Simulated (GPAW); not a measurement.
**Collinear magnetic orders of CeSb2Au with GPAW**

A self-consistent run ends on one state, which hangs on the start. Several orders of CeSb2Au are started in GPAW and their energies compared.

Calculated with GPAW 26.7.0; PBE with U = 6 eV on Ce f; plane waves with GPAW's PAW setups, scalar-relativistic.

**1. Starting point**

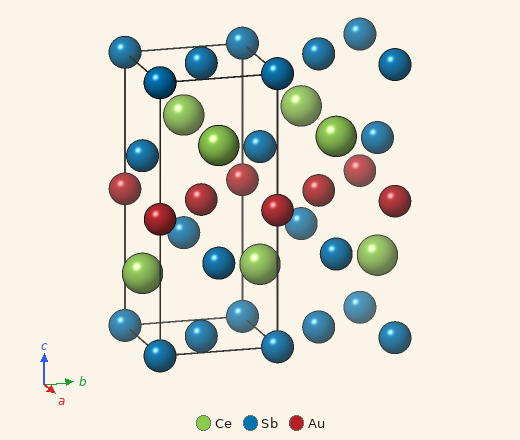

The starting structure, seen slightly off an axis (cerium green, antimony blue, gold red). 1×2×1 cells are drawn. Some periodic images of atoms are drawn too.

Coordinates:

```
Ce Sb Au
1.0
     4.44389    0.00000    0.00000
     0.00000    4.44389    0.00000
     0.00000    0.00000   10.25481
Ce Sb Au
2 4 2
Cartesian
  0.0000 2.2219 7.7285
  2.2219 0.0000 2.5263
  2.2219 2.2219 0.0000
  0.0000 0.0000 0.0000
  0.0000 2.2219 3.3121
  2.2219 0.0000 6.9427
  2.2219 2.2219 5.1274
  0.0000 0.0000 5.1274
```

The cell comes from a database of computed structures and need not be the stable phase.

**2. Order 1, typed as ferro ++**

Parallel moments need no larger cell; this start tests for a ferromagnetic state only. A Hubbard term is added for the open shell, at a value in common use.

order1.py

```python
import json
import numpy as np
from ase import Atoms
from ase.parallel import paropen, parprint
from gpaw import GPAW

atoms = Atoms(['Ce', 'Ce', 'Sb', 'Sb', 'Sb', 'Sb', 'Au', 'Au'],
    cell=[[4.443886, 0.0, 0.0],
         [0.0, 4.443886, 0.0],
         [0.0, 0.0, 10.25481142]],
    scaled_positions=[[0.0, 0.5, 0.75364855],
         [0.5, 0.0, 0.24635145],
         [0.5, 0.5, 0.0],
         [0.0, 0.0, 0.0],
         [0.0, 0.5, 0.32298012],
         [0.5, 0.0, 0.67701988],
         [0.5, 0.5, 0.5],
         [0.0, 0.0, 0.5]],
    pbc=True,
    magmoms=[1.0, 1.0, 0.0, 0.0, 0.0, 0.0, 0.0, 0.0])
atoms.calc = GPAW(mode={'name': 'pw', 'ecut': 700},
    xc='PBE',
    kpts={'size': (10, 10, 6), 'gamma': True},
    occupations={'name': 'fermi-dirac', 'width': 0.05},
    convergence={'density': 1e-05, 'energy': 1e-05},
    maxiter=200,
    setups={'Ce': ':f,6.0'},
    symmetry={'tolerance': 1e-4},
    txt='order1.txt')
e = atoms.get_potential_energy(force_consistent=True)
res = {'free_energy': e, 'energy_sigma0': atoms.get_potential_energy(), 'fermi_energy': atoms.calc.get_fermi_level()}
res['moments'] = atoms.get_magnetic_moments().tolist()
res['total'] = atoms.get_magnetic_moment()
parprint('site moments (muB):', np.round(res['moments'], 3))
parprint(f"total moment: {res['total']:.3f} muB")
parprint(f'free energy: {e:.6f} eV')
atoms.calc.write('order1.gpw')
with paropen('results.json', 'w') as f:
    json.dump(res, f)
```

Started as:

```
$ OMP_NUM_THREADS=1 mpirun -n 4 gpaw python order1.py > order1.log
```

Numbers of over 12 decimals in the logs are rounded to 6 here.

What it wrote:

```text
site moments (muB): [ 0.953  0.953 -0.002 -0.013 -0.013 -0.013 -0.004 -0.008]
total moment: 1.950 muB
free energy: -39.493441 eV

--- order1.txt ---
Input parameters:
  mode=PW(ecut=700),
  convergence={'density': 1e-05, 'energy': 1e-05},
  kpts=MonkhorstPack(size=(10, 10, 6), gamma=True),
  maxiter=200,
  occupations=Occupations(name='fermi-dirac', width=0.05),
  setups={'Ce': ':f,6.0'},
  symmetry=Symmetry(tolerance=0.0001),
  xc=XC(name='PBE')

Diagonalizing LCAO Hamiltonian
Converting LCAO to pw mode
    .----------.
   /|          |
  / |          |
 *  |          |
 |  |          |
 | Ce          |
 |  |          |
 |  |  Sb      |
 |  |   Au     |
 Au |          |
 | Sb          |
 |  |          |
 |  |          |
 |  .--Ce------.
 | /    Sb    /
 |/          /
 Sb---------*

Atoms  # Å, Bohr magnetons
|   | symbol |        x |        y |        z |    initial magnetic moments |
|---|--------|----------|----------|----------|-----------------------------|
| 0 |     Ce | 0.000000 | 2.221943 | 7.728524 | ( 0.0000,  0.0000,  1.0000) |
| 1 |     Ce | 2.221943 | 0.000000 | 2.526288 | ( 0.0000,  0.0000,  1.0000) |
| 2 |     Sb | 2.221943 | 2.221943 | 0.000000 | ( 0.0000,  0.0000,  0.0000) |
| 3 |     Sb | 0.000000 | 0.000000 | 0.000000 | ( 0.0000,  0.0000,  0.0000) |
| 4 |     Sb | 0.000000 | 2.221943 | 3.312100 | ( 0.0000,  0.0000,  0.0000) |
| 5 |     Sb | 2.221943 | 0.000000 | 6.942711 | ( 0.0000,  0.0000,  0.0000) |
| 6 |     Au | 2.221943 | 2.221943 | 5.127406 | ( 0.0000,  0.0000,  0.0000) |
| 7 |     Au | 0.000000 | 0.000000 | 5.127406 | ( 0.0000,  0.0000,  0.0000) |

Unit cell  # Å
| periodic |        x |        y |         z |   lengths |    angles |
|----------|----------|----------|-----------|-----------|-----------|
|      yes | 4.443886 | 0.000000 |  0.000000 |  4.443886 | 90.000000 |
|      yes | 0.000000 | 4.443886 |  0.000000 |  4.443886 | 90.000000 |
|      yes | 0.000000 | 0.000000 | 10.254811 | 10.254811 | 90.000000 |

Number of symmetries: 8

BZ-sampling:
  Number of BZ points: 600
  Number of IBZ points: 84

  Monkhorst-Pack size: [10, 10, 6]
  Monkhorst-Pack shift: [0.05, 0.05, 0.083333]

K-points  # in reciprocal-cell coordinates
|     |                                coordinates |     weight |
|-----|--------------------------------------------|------------|
|   0 | (  0.00000000,   0.00000000,   0.00000000) | 0.00166667 |
|   1 | (  0.00000000,   0.00000000,   0.16666667) | 0.00333333 |
|   2 | (  0.00000000,   0.00000000,   0.33333333) | 0.00333333 |
|   3 | (  0.00000000,   0.00000000,   0.50000000) | 0.00166667 |
|   4 | (  0.10000000,   0.00000000,   0.00000000) | 0.00666667 |
|   5 | (  0.10000000,   0.00000000,   0.16666667) | 0.01333333 |
|   6 | (  0.10000000,   0.00000000,   0.33333333) | 0.01333333 |
|   7 | (  0.10000000,   0.00000000,   0.50000000) | 0.00666667 |
|   8 | (  0.10000000,   0.10000000,   0.00000000) | 0.00666667 |
|   9 | (  0.10000000,   0.10000000,   0.16666667) | 0.01333333 |
| ... |                                            |            |
|  83 | (  0.50000000,   0.50000000,   0.50000000) | 0.00166667 |

Plane wave coefficients: 8572
Cutoff: 700.0 eV

Spin-components: 2 (collinear spins)
Bands:           69
Projectors:      52
Spin-degeneracy: 1
Datatype:        complex128

Parallelization:
  kpt:    4
  domain: 1
  band:   1

Density:
  Valence electrons: 106.0
  Components: 2
  Grid points: [28 28 63]
  Charge: 0.0  # |e|

Potential:
  Grid points: [28 28 63]

species:
  Ce:
    name:    Cerium
    Z:       58.0
    valence: 12
    core:    46
    charge:  0.0  # [|e|]
    Hubbard: {U: 6.0,  # eV
              l: 3,
              scale: True}
    compensation charges:
      type: gauss
      rc: 0.35  # [Å]
      lmax: 2
    cutoffs:
      filter: 1.17  # [Å]
      core: 2.14  # [Å]
    projectors
    | kind |    occ | energy [eV] | rcut [Å] |
    |------|--------|-------------|----------|
    |   5s |  2.000 |     -40.589 |    1.164 |
    |   6s |  2.000 |      -3.745 |    1.164 |
    |   5p |  6.000 |     -23.225 |    1.164 |
    |   6p |  0.000 |      -1.348 |    1.164 |
    |   5d |  1.000 |      -3.058 |    1.164 |
    |   4f |  1.000 |      -5.376 |    1.164 |
    |    d |        |      24.153 |    1.164 |
    |    f |        |      21.835 |    1.164 |

    Using partial waves for Ce as LCAO basis

  Sb:
    name:    Antimony
    Z:       51.0
    valence: 15
    core:    36
    charge:  0.0  # [|e|]
    compensation charges:
      type: gauss
      rc: 0.36  # [Å]
      lmax: 2
    cutoffs:
      filter: 2.23  # [Å]
      core: 2.23  # [Å]
    projectors
    | kind |    occ | energy [eV] | rcut [Å] |
    |------|--------|-------------|----------|
    |   5s |  2.000 |     -12.815 |    1.154 |
    |   5p |  3.000 |      -4.830 |    1.233 |
    |   4d | 10.000 |     -33.514 |    1.196 |
    |    s |        |      14.396 |    1.154 |
    |    p |        |      22.381 |    1.233 |
    |    d |        |      -6.303 |    1.196 |

    Using partial waves for Sb as LCAO basis

  Au:
    name:    Gold
    Z:       79.0
    valence: 11
    core:    68
    charge:  0.0  # [|e|]
    compensation charges:
      type: gauss
      rc: 0.42  # [Å]
      lmax: 2
    cutoffs:
      filter: 2.33  # [Å]
      core: 2.81  # [Å]
    projectors
    | kind |    occ | energy [eV] | rcut [Å] |
    |------|--------|-------------|----------|
    |   6s |  1.000 |      -5.728 |    1.323 |
    |   6p |  0.000 |      -0.775 |    1.323 |
    |   5d | 10.000 |      -6.891 |    1.323 |
    |    s |        |      21.484 |    1.323 |
    |    p |        |      26.436 |    1.323 |
    |    d |        |      20.321 |    1.323 |

    Using partial waves for Au as LCAO basis

Reference energy: -2220531.420540  # eV

eigensolver:
  PPCG
  Converge bands: occupied
  niter=2

density mixing:
  MSR1-Mixer
  Pratt-step length: 0.05
  Maximum mixing coefficient: 0.75
  Old densities: 10
  SVD Regularization: 0.005
  Good broyden scale: 1.0
  Trust region scale: 1.0
  Backstep threshold: 4.0
  History deletion threshold: 6.0
  Fourier metric: weight=20.0, sigma=0.015

occupation numbers:
  Fermi-Dirac:
    width: 0.0500  # eV

poisson solver:
  ecut: 5600.0  # eV

xc functional:
  name: PBE with 2 nearest neighbor stencil

convergence criteria:
- Maximum integral of absolute [dens]ity change: 1e-05 electrons / valence electron
- Maximum [total energy] change in last 3 cyles: 1e-05 eV / valence electron
- Maximum integral of absolute [eigenst]ate change: 4e-08 eV^2 / valence electron
maximum number of iterations: 200

SCF iterations
|iter     |      energy | eigst |  dens |  magmom |
|---------|-------------|-------|-------|---------|
|iter:   1|       0s |  -58.588145 | +0.61 |       |  +1.9879|
|iter:   2|      50s |  -39.327326 | +0.75 | -0.46 |  +2.5086|
|iter:   3|     100s |  -38.606901 | -0.25 | -1.18 |  +2.4183|
|iter:   4|     150s |  -38.841060 | +0.12 | -1.20 |  +1.9201|
|iter:   5|     200s |  -36.606062 | -0.69 | -1.02 |  +2.0363|
|iter:   6|     250s |  -36.520600 | -1.58 | -1.50 |  +1.9456|
|iter:   7|     300s |  -36.526975 | -1.53 | -1.54 |  +1.6590|
|iter:   8|     350s |  -36.484548 | -1.75 | -1.62 |  +1.5291|
|iter:   9|     400s |  -36.493443 | -1.58 | -1.77 |  +1.4638|
|iter:  10|     450s |  -36.535720 | -2.47 | -2.12 |  +1.4362|
[... 26 iterations left out ...]
|iter:  37|    1817s |  -39.482259 | -4.45 | -3.63 |  +1.9506|
|iter:  38|    1868s |  -39.482347c| -4.75 | -3.87 |  +1.9504|
|iter:  39|    1920s |  -39.482387c| -4.54 | -4.12 |  +1.9493|
|iter:  40|    1972s |  -39.482418c| -4.89 | -4.24 |  +1.9493|
|iter:  41|    2024s |  -39.482429c| -5.60 | -4.35 |  +1.9496|
|iter:  42|    2076s |  -39.482430c| -5.96 | -4.60 |  +1.9498|
|iter:  43|    2128s |  -39.482430c| -6.64 | -5.03c|  +1.9498|
|iter:  44|    2165s |  -39.482430c| -6.89 | -5.46c|  +1.9498|
|iter:  45|    2211s |  -39.482430c| -7.32 | -5.64c|  +1.9498|
|iter:  46|    2248s |  -39.482430c| -7.60c| -5.84c|  +1.9498|

Converged in 46 steps
Energy contributions relative to reference atoms: (reference = -2220531.420540)

Energy contributions:
  Kinetic:           3.288923
  Coulomb:          -3.490242
  Zero:              0.409769
  External:          0.000000
  Xc:              -39.679870
  Entropy:          -0.022021
  Spinorbit:         0.000000
  ----------------------------
  Free energy:     -39.493441
  Extrapolated:    -39.482430

dipole moment: (-75.588450, -75.588450, -74.088018)  # |e|*Ang

Total magnetic moment: (0.000000, 0.000000, 1.949845)

Local magnetic moments
|        x |        y |         z |
|----------|----------|-----------|
| 0.000000 | 0.000000 |  0.952833 |  # Ce   0
| 0.000000 | 0.000000 |  0.952833 |  # Ce   1
| 0.000000 | 0.000000 | -0.002181 |  # Sb   2
| 0.000000 | 0.000000 | -0.012972 |  # Sb   3
| 0.000000 | 0.000000 | -0.013030 |  # Sb   4
| 0.000000 | 0.000000 | -0.013030 |  # Sb   5
| 0.000000 | 0.000000 | -0.004135 |  # Au   6
| 0.000000 | 0.000000 | -0.007539 |  # Au   7

Fermi level: 9.407
Eigenvalues  # (at kpt = [0.000, 0.000, 0.000])
| band index |      eig [eV] | occ [0-1] |      eig [eV] | occ [0-1] |
|------------|---------------|-----------|---------------|-----------|
|          0 |       -25.392 |     1.000 |       -24.929 |     1.000 |
|        ... |               |           |               |           |
|         44 |         6.479 |     1.000 |         6.492 |     1.000 |
|         45 |         6.698 |     1.000 |         6.695 |     1.000 |
|         46 |         6.883 |     1.000 |         7.745 |     1.000 |
|         47 |         6.883 |     1.000 |         7.745 |     1.000 |
|         48 |         7.746 |     1.000 |         7.915 |     1.000 |
|         49 |         7.746 |     1.000 |         8.883 |     1.000 |
|         50 |         7.899 |     1.000 |         9.390 |     0.582 |
|         51 |         8.828 |     1.000 |         9.947 |     0.000 |
|         52 |         9.370 |     0.675 |         9.947 |     0.000 |
|         53 |        10.070 |     0.000 |        11.276 |     0.000 |
|         54 |        10.070 |     0.000 |        11.276 |     0.000 |
|         55 |        11.181 |     0.000 |        11.327 |     0.000 |
|         56 |        11.181 |     0.000 |        11.370 |     0.000 |
|         57 |        11.266 |     0.000 |        11.674 |     0.000 |
|         58 |        11.284 |     0.000 |        11.722 |     0.000 |
|         59 |        11.435 |     0.000 |        12.245 |     0.000 |
|        ... |               |           |               |           |
|         68 |        12.934 |     0.000 |        13.490 |     0.000 |

No gap
No difference between direct/indirect transitions
```

Wall time 39 min (4 MPI ranks of Arm Neoverse V1, shared host); peak memory 3.2 GiB; 2.6 h of CPU time.

Spin moment in the augmentation sphere by atom:

| atom | spin moment in the augmentation sphere (μB) |
| --- | --- |
| Ce1 | 0.953 |
| Ce2 | 0.953 |
| Sb3 | -0.002 |
| Sb4 | -0.013 |
| Sb5 | -0.013 |
| Sb6 | -0.013 |
| Au7 | -0.004 |
| Au8 | -0.008 |

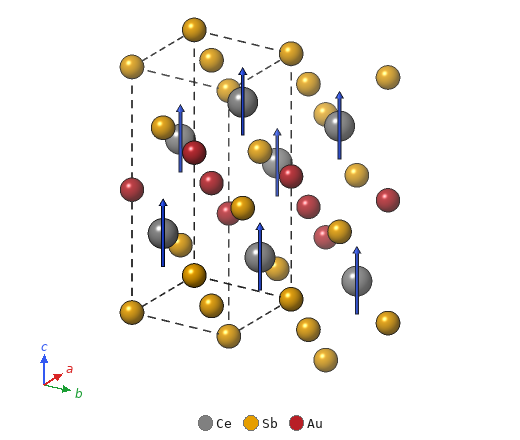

Spin moment in the augmentation sphere as arrows, the longest 0.953 μB. Up and down stand for the sign. Arrows give size and sign along the axis of quantisation, drawn up and down the page. 1×2×1 cells are drawn. Some periodic images of atoms are drawn too.

Read from the output:

* magnetization: 1.950 μB
* final state: ferromagnetic

After 46 cycles the largest moment stands at 0.953 μB.

(Continued in part 2 of 2.)

[Logs and program files are shortened in this print: banners, set-up blocks, solver, clock and traceback lines can be left out without a mark of their own.]

[Logs are printed without paths, hosts, clocks, repeated set-up lines and the standing remarks that a program may print on its own settings, such as how far it seeks lower states.]

[Hosts, paths, dates, database ids (printed as entryN), source tags and the programs' standing remarks are cut or masked in the printed files.]

[Where a cell is said to come from a database of computed structures, the database is the Materials Project.]
